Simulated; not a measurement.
**C₆H₅NO₃: small, medium and large basis sets**

How large a basis does C₆H₅NO₃ need? Two functionals are run in growing sets.

Computed with an electronic-structure code, Gaussian basis. Level: one geometry, several basis sets.

The runs, in order: PBE0-D4/def2-SVP; ωB97M-V/def2-SVP; PBE0-D4/def2-QZVPP; ωB97M-V/def2-QZVPP; the functionals' def2-TZVPP values are taken from earlier runs.

1 further run of the same task is left out (it didn't finish).

## (1) Structure used throughout

All runs share one geometry, relaxed beforehand with PBE0-D4 in a triple-zeta def2 set.

SMILES `O=[N+]([O-])c1ccccc1O`, 15 atoms, charge 0, spin multiplicity 1.

Atoms are counted from 1 here; the program's logs count them from 0.

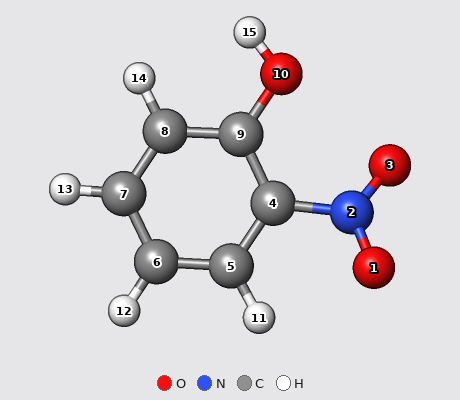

The geometry (oxygen red, nitrogen blue, carbon grey, hydrogen white); atoms are numbered from 1 in the order of the file.

## (2) PBE0-D4 in def2-SVP

Input file in.yaml:

```yaml
crystal:
  periodic: [false, false, false]
  atoms:
    - {symbol: O, position_ang: [0.582511, -2.846083, 1.115163]}
    - {symbol: N, position_ang: [1.132935, -1.955823, 0.498584]}
    - {symbol: O, position_ang: [2.277484, -1.984666, 0.108872]}
    - {symbol: C, position_ang: [0.331499, -0.776384, 0.186141]}
    - {symbol: C, position_ang: [-1.038729, -0.954111, 0.069282]}
    - {symbol: C, position_ang: [-1.858430, 0.107855, -0.252916]}
    - {symbol: C, position_ang: [-1.294377, 1.363487, -0.436677]}
    - {symbol: C, position_ang: [0.067516, 1.547604, -0.300639]}
    - {symbol: C, position_ang: [0.913470, 0.483331, 0.008786]}
    - {symbol: O, position_ang: [2.232281, 0.659709, 0.169970]}
    - {symbol: H, position_ang: [-1.435188, -1.946757, 0.236287]}
    - {symbol: H, position_ang: [-2.925433, -0.039819, -0.357466]}
    - {symbol: H, position_ang: [-1.921517, 2.211755, -0.684977]}
    - {symbol: H, position_ang: [0.500245, 2.534777, -0.432804]}
    - {symbol: H, position_ang: [2.435734, 1.595123, 0.072384]}
basis:
  gaussian: {orbitals: def2-SVP}
hamiltonian: {xc: pbe0, dispersion: d4}
output: {orbitals: {seedname: orbitals}}
```

Started as:

```bash
$ dft run in.yaml --threads 2 --pin off --events-out ev --progress --plain --max-ram 32768MiB --backend cpu
```

What it wrote:

```text
Functional definition: PBE0
  name "PBE0"
  cite "Adamo & Barone, J. Chem. Phys. 110, 6158 (1999) doi:10.1063/1.478522"
  cite "Perdew, Burke & Ernzerhof, Phys. Rev. Lett. 77, 3865 (1996) doi:10.1103/PhysRevLett.77.3865"
  parent pbe
  parameter a = 0.25
  parameter kappa = 0.804
  parameter beta = 0.06672455060314922
  exchange = (1 - a)*pbe_x(kappa = kappa, mu = beta*pi^2/3) + a*exact_x
  correlation = pbe_c(beta = beta)
1839 factors; their error is unknown
mean field evaluation 1: about -13896.4401 eV, gradient 6.8e1 eV
mean field evaluation 2: about -13889.0717 eV, gradient 9.6e1 eV
mean field evaluation 4: about -13905.8002 eV, gradient 4.6e0 eV
mean field evaluation 8: about -13905.8423 eV, gradient 3.2e-1 eV
mean field evaluation 16: about -13905.8252 eV, gradient 9.1e-4 eV
mean field -13905.82524422 eV, -511.0296520181 hartree, gradient 3.2e-5 eV, S^2 0.000000; 0 other end points of the search recorded, 0 dependent functions left out
reference -13905.82526803 eV, -511.0296528930 hartree; 36, 36 occupied and 129, 129 virtual orbitals, 1839 factors
Total energy: -13906.20318451 eV, -511.0435410676 hartree
```

Run time: 10 s. Hardware: 2 threads of AMD EPYC 7R13, shared host.

## (3) ωB97M-V in def2-SVP

in.yaml, as its differences from that of step 2:

```diff
@@ -20,3 +20,3 @@
   gaussian: {orbitals: def2-SVP}
-hamiltonian: {xc: pbe0, dispersion: d4}
+hamiltonian: {xc: {name: wB97M-V}}
 output: {orbitals: {seedname: orbitals}}
```

Same command.

What it wrote:

```text
Functional definition: wB97M-V
  name "wB97M-V"
  cite "Mardirossian & Head-Gordon, J. Chem. Phys. 144, 214110 (2016) doi:10.1063/1.4952647"
  cite "Becke, J. Chem. Phys. 107, 8554 (1997) doi:10.1063/1.475007"
  cite "Vydrov & Van Voorhis, J. Chem. Phys. 133, 244103 (2010) doi:10.1063/1.3521275"
  # Of w^i u^j: cxij and so on, Table III.
  parameter omega = 0.3/bohr
  parameter cx = 0.15
  parameter cx01 = 1.007
  parameter cx10 = 0.259
  parameter css00 = 0.443
  parameter css04 = -1.437
  parameter css10 = -4.535
  parameter css20 = -3.390
  parameter css43 = 4.278
  parameter cos00 = 1.000
  parameter cos10 = 1.358
  parameter cos20 = 2.924
  parameter cos21 = -8.812
  parameter cos60 = -1.390
  parameter cos61 = 9.142
  parameter b = 6.0
  parameter c = 0.01
  gx(w, u) = 1 - cx + cx01*u + cx10*w
  gss(w, u) = css00 + css04*u^4 + css10*w + css20*w^2 + css43*w^4*u^3
  gos(w, u) = cos00 + cos10*w + (cos20 + cos21*u)*w^2 + (cos60 + cos61*u)*w^6
  exchange = spin_sum(e_x_unif_sr(omega)*gx(b97_w, b97_u_x)) + cx*exact_x_sr(omega) + exact_x_lr(omega)
  correlation = spin_sum(e_c_pw_mod_same_spin*gss(b97_w, b97_u_same))
      + integral(e_c_pw_mod_opposite_spin*gos(b97_w_opposite, b97_u_opposite)) + vv10(b, c)
1839 factors; their error is unknown
374 factors; integrals over basis functions are off by at most 8.9e-6 eV
mean field evaluation 1: about -13908.2420 eV, gradient 6.6e1 eV
mean field evaluation 2: about -13907.1456 eV, gradient 7.7e1 eV
mean field evaluation 4: about -13916.4996 eV, gradient 2.9e0 eV
mean field evaluation 8: about -13916.5183 eV, gradient 1.6e-1 eV
mean field evaluation 16: about -13916.4592 eV, gradient 9.1e-4 eV
mean field -13916.45915892 eV, -511.4204411754 hartree, gradient 7.0e-5 eV, S^2 0.000000; 0 other end points of the search recorded, 0 dependent functions left out
reference -13916.45919762 eV, -511.4204425978 hartree; 36, 36 occupied and 129, 129 virtual orbitals, 1839 factors
Total energy: -13916.45919762 eV, -511.4204425978 hartree
```

Wall time 25 s (2 threads of AMD EPYC 7R13, shared host).

## (4) PBE0-D4 in def2-QZVPP

in.yaml, as its differences from that of step 3:

```diff
@@ -19,4 +19,4 @@
 basis:
-  gaussian: {orbitals: def2-SVP}
-hamiltonian: {xc: {name: wB97M-V}}
+  gaussian: {orbitals: "def2-QZVPP.json"}
+hamiltonian: {xc: pbe0, dispersion: d4}
 output: {orbitals: {seedname: orbitals}}
```

Started as:

```bash
$ dft run in.yaml --threads 2 --pin off --events-out ev --progress --plain --max-ram 32768MiB --backend cuda --devices 0, --max-vram 18GiB
```

What it wrote:

```text
Functional definition: PBE0
  name "PBE0"
  cite "Adamo & Barone, J. Chem. Phys. 110, 6158 (1999) doi:10.1063/1.478522"
  cite "Perdew, Burke & Ernzerhof, Phys. Rev. Lett. 77, 3865 (1996) doi:10.1103/PhysRevLett.77.3865"
  parent pbe
  parameter a = 0.25
  parameter kappa = 0.804
  parameter beta = 0.06672455060314922
  exchange = (1 - a)*pbe_x(kappa = kappa, mu = beta*pi^2/3) + a*exact_x
  correlation = pbe_c(beta = beta)
2037 factors; their error is unknown
mean field evaluation 1: about -13909.8935 eV, gradient 8.0e1 eV
mean field evaluation 2: about -13902.1290 eV, gradient 1.0e2 eV
mean field evaluation 4: about -13922.1260 eV, gradient 7.4e0 eV
mean field evaluation 8: about -13922.2396 eV, gradient 3.1e-1 eV
mean field evaluation 16: about -13922.2534 eV, gradient 5.9e-4 eV
mean field -13922.25337696 eV, -511.6333747610 hartree, gradient 5.6e-5 eV, S^2 0.000000; 0 other end points of the search recorded, 0 dependent functions left out
reference -13922.25341622 eV, -511.6333762038 hartree; 36, 36 occupied and 684, 684 virtual orbitals, 2037 factors
Total energy: -13922.63133270 eV, -511.6472643783 hartree
```

It took 27 s on 1 × H100 (card shared with other runs) with 2 threads of AMD EPYC 7R13, shared host; peak host memory 1.2 GiB.

## (5) ωB97M-V in def2-QZVPP

in.yaml, as its differences from that of step 4:

```diff
@@ -20,3 +20,3 @@
   gaussian: {orbitals: "def2-QZVPP.json"}
-hamiltonian: {xc: pbe0, dispersion: d4}
+hamiltonian: {xc: {name: wB97M-V}}
 output: {orbitals: {seedname: orbitals}}
```

Launched as before.

What it wrote:

```text
Functional definition: wB97M-V
  name "wB97M-V"
  cite "Mardirossian & Head-Gordon, J. Chem. Phys. 144, 214110 (2016) doi:10.1063/1.4952647"
  cite "Becke, J. Chem. Phys. 107, 8554 (1997) doi:10.1063/1.475007"
  cite "Vydrov & Van Voorhis, J. Chem. Phys. 133, 244103 (2010) doi:10.1063/1.3521275"
  # Of w^i u^j: cxij and so on, Table III.
  parameter omega = 0.3/bohr
  parameter cx = 0.15
  parameter cx01 = 1.007
  parameter cx10 = 0.259
  parameter css00 = 0.443
  parameter css04 = -1.437
  parameter css10 = -4.535
  parameter css20 = -3.390
  parameter css43 = 4.278
  parameter cos00 = 1.000
  parameter cos10 = 1.358
  parameter cos20 = 2.924
  parameter cos21 = -8.812
  parameter cos60 = -1.390
  parameter cos61 = 9.142
  parameter b = 6.0
  parameter c = 0.01
  gx(w, u) = 1 - cx + cx01*u + cx10*w
  gss(w, u) = css00 + css04*u^4 + css10*w + css20*w^2 + css43*w^4*u^3
  gos(w, u) = cos00 + cos10*w + (cos20 + cos21*u)*w^2 + (cos60 + cos61*u)*w^6
  exchange = spin_sum(e_x_unif_sr(omega)*gx(b97_w, b97_u_x)) + cx*exact_x_sr(omega) + exact_x_lr(omega)
  correlation = spin_sum(e_c_pw_mod_same_spin*gss(b97_w, b97_u_same))
      + integral(e_c_pw_mod_opposite_spin*gos(b97_w_opposite, b97_u_opposite)) + vv10(b, c)
2037 factors; their error is unknown
517 factors; integrals over basis functions are off by at most 1.1e-5 eV
mean field evaluation 1: about -13923.5658 eV, gradient 7.4e1 eV
mean field evaluation 2: about -13923.9634 eV, gradient 7.9e1 eV
mean field evaluation 4: about -13933.2835 eV, gradient 4.0e0 eV
mean field evaluation 8: about -13933.3202 eV, gradient 1.8e-1 eV
mean field evaluation 16: about -13933.3223 eV, gradient 9.2e-4 eV
mean field -13933.32227229 eV, -512.0401491617 hartree, gradient 3.8e-5 eV, S^2 0.000000; 0 other end points of the search recorded, 0 dependent functions left out
reference -13933.32233390 eV, -512.0401514257 hartree; 36, 36 occupied and 684, 684 virtual orbitals, 2037 factors
Total energy: -13933.32233390 eV, -512.0401514257 hartree
```

It took 27 s on 1 × H100 (card shared with other runs) with 2 threads of AMD EPYC 7R13, shared host; peak host memory 1.3 GiB.

## (6) Functionals by basis

The def2-TZVPP values come from earlier runs at the same geometry.

| functional | basis | functions | energy (eV) | from the largest (eV) | HOMO (eV) | LUMO (eV) |
| --- | --- | --- | --- | --- | --- | --- |
| PBE0-D4 | def2-SVP | 165 | -13906.2032 | 16.428 | -7.27 | -2.01 |
| PBE0-D4 | def2-TZVPP | 380 | -13921.9127 | 0.719 | -7.33 | -2.17 |
| PBE0-D4 | def2-QZVPP | 720 | -13922.6313 | 0.000 | -7.36 | -2.22 |
| ωB97M-V | def2-SVP | 165 | -13916.4592 | 16.863 | -9.31 | 0.18 |
| ωB97M-V | def2-TZVPP | 380 | -13932.6474 | 0.675 | -9.39 | -0.03 |
| ωB97M-V | def2-QZVPP | 720 | -13933.3223 | 0.000 | -9.41 | -0.09 |

## (7) Results

| quantity | value |
| --- | --- |
| PBE0-D4: double and triple zeta above quadruple | 16.43, 0.72 eV |
| ωB97M-V: double and triple zeta above quadruple | 16.86, 0.67 eV |

**Reading.** PBE0-D4 gains 15.71 eV from double to triple zeta, then 0.72 eV more. These are total energies; as a rule much of such shifts cancels in differences, which this series doesn't test.
